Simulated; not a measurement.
**TaSnO3: a sublattice displacement scan**

This session takes TaSnO3 and sets out to map the energy as every Ta atom is pushed off its site.

Method: DFT r2SCAN, scalar-relativistic, plane waves, PAW.

## (1) The structure to begin with

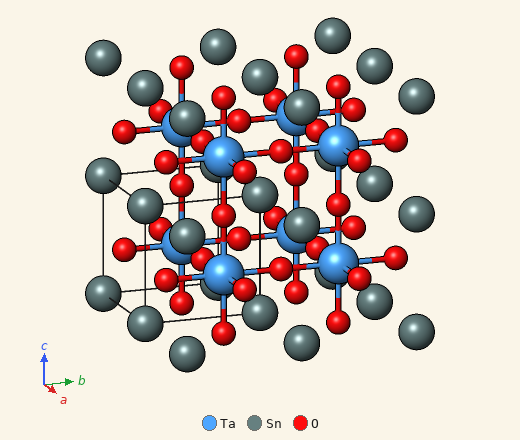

Start, viewed slightly off an axis; tantalum blue, tin teal, oxygen red. 2×2×2 cells are drawn. Atoms on the faces are drawn again on the opposite ones.

Coordinates:

```cif
data_structure
_symmetry_space_group_name_H-M 'P 1'
_symmetry_Int_Tables_number 1
_cell_length_a 3.8800
_cell_length_b 3.8800
_cell_length_c 3.8800
_cell_angle_alpha 90.000
_cell_angle_beta 90.000
_cell_angle_gamma 90.000
_cell_volume 58.41
loop_
_atom_site_label
_atom_site_type_symbol
_atom_site_fract_x
_atom_site_fract_y
_atom_site_fract_z
_atom_site_occupancy
Ta1 Ta 0.50000 0.50000 0.50000 1
Sn1 Sn 0.00000 0.00000 0.00000 1
O1 O 0.00000 0.50000 0.50000 1
O2 O 0.50000 0.00000 0.50000 1
O3 O 0.50000 0.50000 0.00000 1
```

No relaxation comes first: the listed cell is the starting point.

## (2) The reference cell

The reference gives a free energy of -17690.5047 eV, pressure 32.50 GPa, largest force 0.000 eV/Å and gap on the mesh none (metal). It was computed beforehand with the settings of the runs below.

## (3) The scan: a sublattice displacement scan

Every Ta atom is moved by x along the Cartesian unit vector (-0.577, -0.577, -0.577); the cell and all other atoms stay fixed. Forces below are components along that vector, summed over the moved atoms.

## (4) At x = -0.300 Å

The input, input.yaml:

```yaml
crystal:
  lattice:
    - [3.88, 0.0, 0.0]
    - [0.0, 3.88, 0.0]
    - [0.0, 0.0, 3.88]
  atoms:
    - { symbol: Ta, position: [0.5446404847, 0.5446404847, 0.5446404847] }
    - { symbol: Sn, position: [0.0, 0.0, 0.0] }
    - { symbol: O, position: [0.0, 0.5, 0.5] }
    - { symbol: O, position: [0.5, 0.0, 0.5] }
    - { symbol: O, position: [0.5, 0.5, 0.0] }
basis:
  ecutwfc: 500
kpoints:
  mp_grid: { grid: [12, 12, 12] }
hamiltonian:
  xc: r2scan
scf:
  occupations: { method: gaussian, width: 0.15 }
output:
  forces: true
  stress: true
  eigenvalues: true
```

Command:

```bash
dft run input.yaml --threads 1 --pin off --max-ram 2560MiB --backend cpu --events-out ev --progress --plain --runs-dir out
```

The program printed, shortened:

```text
Warning: RAYON_NUM_THREADS=1 ignored (pool sized by the plan → 1); use --threads N
[...]
Pseudopotentials: kind: paw
Pseudopotential: Ta, paw, valence charge 13, recommended cutoff 500 eV (meta_gga), Ta.paw
Pseudopotential: Sn, paw, valence charge 14, recommended cutoff 500 eV (meta_gga), Sn.paw
Pseudopotential: O, paw, valence charge 6, recommended cutoff 500 eV (meta_gga), O.paw
Functional definition: r2SCAN
[...]
Crystal: 5 atoms, lattice volume = 58.411 Å³
Basis set: ecut = 500 eV, 1503 PW (Γ), exchange–correlation on 120×120×120 points (64 copies of the dense FFT grid, shifted against one another)
Bands: 28, of which v1, the nominal top of the filled ones, is band 23 counted from 1 (22 counted from 0)
Symmetry: 6 space group operations
Space group: R3m (ITA 160), of the structure as read, at distance tolerance 3.9e-5 Å
k-points: 189 of 1728 (time reversal used)
[...]
SCF iter   1: F=—  HF=-17689.248218 eV  |F-HF|=—  |Δ(HF+E_count)|=         —  Δρ=1.10e-2  dr2=7.68e-2  dr2_τ=3.43e-1  ethr=1.77e-3  ⟨swp⟩=5.4  Hψ=22800  notcnv=0
[...]
SCF iter   7: F=-17689.366146 eV  HF=-17689.366146 eV  |F-HF|=2.96e-9  |Δ(HF+E_count)|=   2.53e-7  Δρ=1.03e-5  dr2=7.41e-8  dr2_τ=3.62e-9  ethr=2.22e-10  ⟨swp⟩=5.9  Hψ=24411  notcnv=0
[...]
SCF converged after 7 iterations
Free energy (F): -17689.366146 eV
[...]
E sigma→0 (E₀):  -17689.351271 eV
Entropy (-TS):   -0.029749 eV (-5.950 meV/atom)
Fermi energy:    16.455680 eV
[...]
--- Forces (eV/Å), atoms counted from 1 ---
  atom   1  Ta    -3.57367311    -3.57367311    -3.57367311
  atom   2  Sn     0.61854311     0.61854311     0.61854311
  atom   3  O      4.07099989    -0.55794852    -0.55794852
  atom   4  O     -0.55794852     4.07099989    -0.55794852
  atom   5  O     -0.55794852    -0.55794852     4.07099989
[...]
--- Stress (GPa, compression-positive) ---
       43.652815      -4.761928      -4.761928
       -4.761928      43.652815      -4.761928
       -4.761928      -4.761928      43.652815
  P = ⅓ Tr σ = 43.6528 GPa (436.528 kbar)
--- Band table (eV; the first three rows and the last of 189) ---
  k-point 0: bands = ["-55.9324", "-22.2615", "-22.2615", "-22.0498", "-7.7898", "-7.7898", "-7.6795", "-7.6795", "-7.6581", "-7.4903", "-6.2673", "-6.2673", "8.1616", "8.2100", "8.2100", "8.3933", "9.5025", "9.5025", "9.7206", "10.0741", "10.3235", "10.3235", "16.2848", "16.2848", [...]
[...]
```

Run time: 77 s. Hardware: 1 thread of Arm Neoverse V1, shared host; peak memory 0.62 GiB.

## (5) x = 0.225 Å

input.yaml, as its differences from that of step 4:

```diff
@@ -6,3 +6,3 @@
   atoms:
-    - { symbol: Ta, position: [0.5446404847, 0.5446404847, 0.5446404847] }
+    - { symbol: Ta, position: [0.4665196365, 0.4665196365, 0.4665196365] }
     - { symbol: Sn, position: [0.0, 0.0, 0.0] }
```

Command:

```bash
dft run input.yaml --threads 1 --pin off --max-ram 2560MiB --backend cpu --events-out ev --progress --plain --runs-dir out
```

The program printed, shortened:

```text
Warning: RAYON_NUM_THREADS=1 ignored (pool sized by the plan → 1); use --threads N
[...]
[... 5 set-up lines as earlier in the session ...]
[...]
Crystal: 5 atoms, lattice volume = 58.411 Å³
Basis set: ecut = 500 eV, 1503 PW (Γ), exchange–correlation on 120×120×120 points (64 copies of the dense FFT grid, shifted against one another)
Bands: 28, of which v1, the nominal top of the filled ones, is band 23 counted from 1 (22 counted from 0)
[... 2 set-up lines as earlier in the session ...]
k-points: 189 of 1728 (time reversal used)
[...]
SCF iter   8: F=-17689.811895 eV  HF=-17689.811895 eV  |F-HF|=2.07e-9  |Δ(HF+E_count)|=   6.66e-9  Δρ=2.59e-6  dr2=5.22e-9  dr2_τ=3.87e-10  ethr=2.22e-10  ⟨swp⟩=8.3  Hψ=23784  notcnv=0
[...]
SCF converged after 8 iterations
Free energy (F): -17689.811895 eV
[...]
E sigma→0 (E₀):  -17689.798810 eV
Entropy (-TS):   -0.026170 eV (-5.234 meV/atom)
Fermi energy:    16.373981 eV
[...]
--- Forces (eV/Å), atoms counted from 1 ---
  atom   1  Ta     3.22628463     3.22628463     3.22628463
  atom   2  Sn    -0.46264016    -0.46264016    -0.46264016
  atom   3  O     -3.13372762     0.18504565     0.18504565
  atom   4  O      0.18504565    -3.13372762     0.18504565
  atom   5  O      0.18504565     0.18504565    -3.13372762
[...]
--- Stress (GPa, compression-positive) ---
       38.988681      -2.676945      -2.676945
       -2.676945      38.988681      -2.676945
       -2.676945      -2.676945      38.988681
  P = ⅓ Tr σ = 38.9887 GPa (389.887 kbar)
--- Band table (eV; the first three rows and the last of 189) ---
[... band rows left out ...]
[...]
```

Run time: 79 s. Hardware: 1 thread of Arm Neoverse V1, shared host; peak memory 0.62 GiB.

## (6) Point x = -0.150 Å

input.yaml, as its differences from that of step 5:

```diff
@@ -6,3 +6,3 @@
   atoms:
-    - { symbol: Ta, position: [0.4665196365, 0.4665196365, 0.4665196365] }
+    - { symbol: Ta, position: [0.5223202424, 0.5223202424, 0.5223202424] }
     - { symbol: Sn, position: [0.0, 0.0, 0.0] }
```

Command:

```bash
dft run input.yaml --threads 1 --pin off --max-ram 2560MiB --backend cpu --events-out ev --progress --plain --runs-dir out
```

The program printed, shortened:

```text
Warning: RAYON_NUM_THREADS=1 ignored (pool sized by the plan → 1); use --threads N
[...]
[... 5 set-up lines as earlier in the session ...]
[...]
Crystal: 5 atoms, lattice volume = 58.411 Å³
Basis set: ecut = 500 eV, 1503 PW (Γ), exchange–correlation on 120×120×120 points (64 copies of the dense FFT grid, shifted against one another)
Bands: 28, of which v1, the nominal top of the filled ones, is band 23 counted from 1 (22 counted from 0)
[... 2 set-up lines as earlier in the session ...]
k-points: 189 of 1728 (time reversal used)
[...]
SCF iter   8: F=-17690.181541 eV  HF=-17690.181541 eV  |F-HF|=4.38e-9  |Δ(HF+E_count)|=   3.51e-8  Δρ=3.66e-6  dr2=9.15e-9  dr2_τ=4.80e-10  ethr=2.22e-10  ⟨swp⟩=8.4  Hψ=24360  notcnv=0
[...]
SCF converged after 8 iterations
Free energy (F): -17690.181541 eV
[...]
E sigma→0 (E₀):  -17690.168326 eV
Entropy (-TS):   -0.026432 eV (-5.286 meV/atom)
Fermi energy:    16.308388 eV
[...]
--- Forces (eV/Å), atoms counted from 1 ---
  atom   1  Ta    -2.39239042    -2.39239042    -2.39239042
  atom   2  Sn     0.30106468     0.30106468     0.30106468
  atom   3  O      2.10546026    -0.00708487    -0.00708487
  atom   4  O     -0.00708487     2.10546026    -0.00708487
  atom   5  O     -0.00708487    -0.00708487     2.10546026
[...]
--- Stress (GPa, compression-positive) ---
       35.467593      -1.202698      -1.202698
       -1.202698      35.467593      -1.202698
       -1.202698      -1.202698      35.467593
  P = ⅓ Tr σ = 35.4676 GPa (354.676 kbar)
--- Band table (eV; the first three rows and the last of 189) ---
[... band rows left out ...]
[...]
```

Run time: 79 s. Hardware: 1 thread of Arm Neoverse V1, shared host; peak memory 0.62 GiB.

## (7) The scan collected

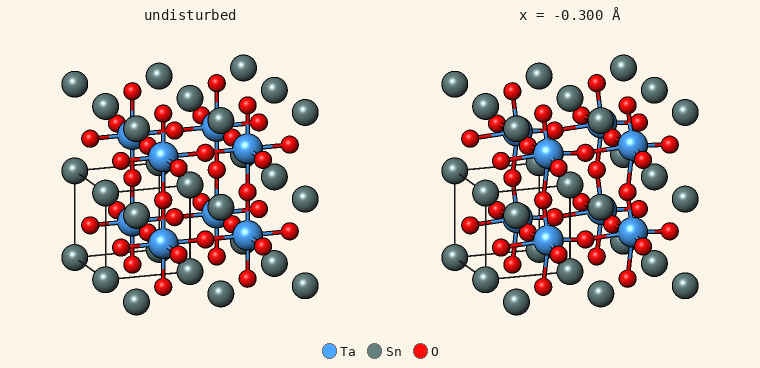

The undisturbed cell and the costliest point of the scan, at one scale, with neighbouring cells.

All points in order; energies are free energies above the reference cell:

| x (Å) | ΔE (meV/cell) | force on the moved atoms (eV/Å) | pressure (GPa) |
| --- | --- | --- | --- |
| -0.300 | 1138.5 | 6.190 | 43.7 |
| -0.150 | 323.2 | 4.144 | 35.5 |
| 0.000 | 0.0 | 0.000 | 32.5 |
| 0.225 | 692.8 | -5.588 | 39.0 |

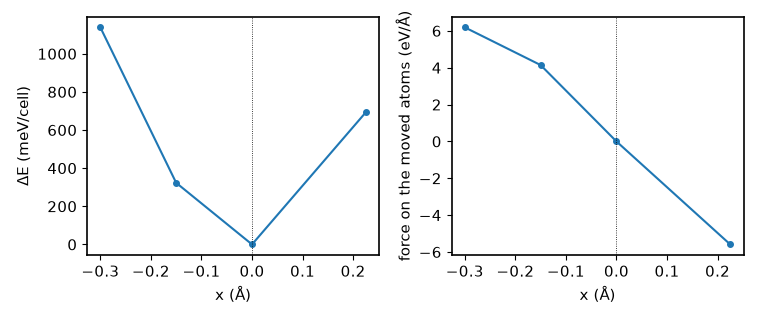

ΔE and force on the moved atoms along the scan.

## (8) Results

| quantity | value |
| --- | --- |
| force constant along x, from the points at -0.150, 0 and 0.225 Å | 26.51 eV/Å² |

What this shows: Near the site the force constant is 26.51 eV/Å²; for the mass of Ta against a rigid frame that is a vibration of about 200 cm⁻¹. The step of 0.23 Å is wide, so anharmonic terms mix in. No sampled point lies below the undisturbed cell. The runs treat Ta without spin-orbit coupling. Spin polarisation is off in the runs that give these values; a magnetic solution could lie lower.
